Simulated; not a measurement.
# Which axis? Three views of K₂PdF₆

K₂PdF₆, trigonal, space group P3̄m1 (No. 164), a = 5.854 Å and c = 4.822 Å. This is the relaxed structure, by PBE.

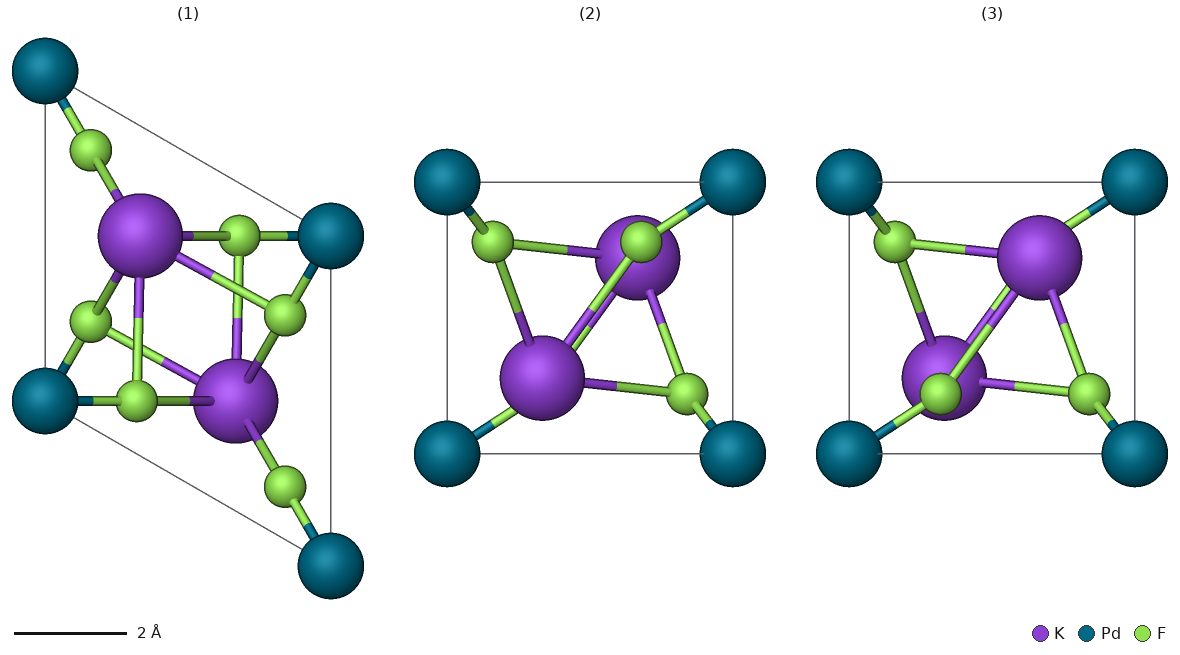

**Which panel looks down c?** Panel (1). Down c the outline of a hexagonal cell is a rhombus with angles of 60° and 120°, 5.85 Å on a side. The other two show rectangles of 5.07 by 4.82 Å, since a and b make an angle of 120° and so one of them is seen foreshortened.

Atoms that lie behind one another merge in such a view: the 16 balls drawn show at 10 places down a, 10 places down b and 12 places down c.

The run says nothing on whether this crystal structure is the stable one.

Cost of the run (cell relaxation, PBE, K2PdF6, 9 atoms, k-mesh 6×6×6, cutoff 420 eV): 1.9 min of wall time on 1 thread of Arm Neoverse V2, shared host.
